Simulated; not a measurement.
# Neighbours in CaSn₃, shell by shell

CaSn₃ in the cubic space group Pm3̄m; a = 4.690 Å. This is the relaxed structure, by PBEsol.

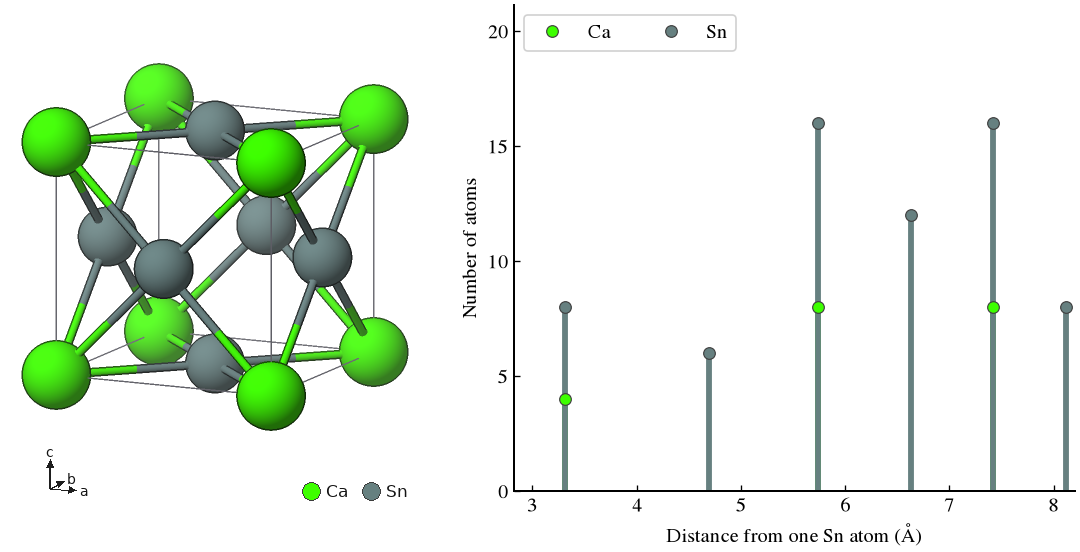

Counting outward from one Sn, the atoms come in shells: 4 Ca at 3.32 Å, 8 Sn at 3.32 Å, 6 Sn at 4.69 Å and 8 Ca at 5.74 Å. A pair distribution function has its peaks at these distances, each broadened by the atoms' motion. The nearest other Sn atoms lie 3.32 Å away, 1.00 times as far as the first shell.

```
distance (Å)  element  atoms
       3.316       Ca      4
       3.316       Sn      8
       4.690       Sn      6
       5.744       Ca      8
       5.744       Sn     16
       6.632       Sn     12
       7.415       Ca      8
       7.415       Sn     16
       8.123       Sn      8
```

Cost of the run (cell relaxation, PBEsol, CaSn3, 4 atoms, k-mesh 8×8×8, cutoff 420 eV): 2.1 s of wall time on 1 × NVIDIA GB200 with 16 threads of Arm Neoverse V2, shared host.
